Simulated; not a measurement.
# Cs₃Sb₂I₉ seen along its three axes

Cs₃Sb₂I₉, hexagonal, space group P6₃/mmc (No. 194), with a = 8.464 Å and c = 21.310 Å. The picture shows the structure after relaxing cell and atoms with r²SCAN.

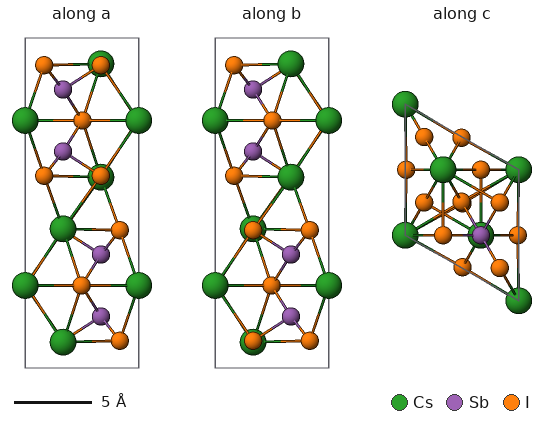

Down c the outline of the cell is a rhombus with angles of 60° and 120°, 8.46 Å on a side. The other two views show the cell's height c = 21.31 Å.

Atoms that lie behind one another merge in such a view: the 34 balls drawn show at 22 places down a, 22 places down b and 18 places down c.

Run time: 8.6 min on 4 threads of Arm Neoverse V2, shared host (cell relaxation, r2SCAN, Cs3Sb2I9, 28 atoms, k-mesh 4×4×2, cutoff 500 eV).
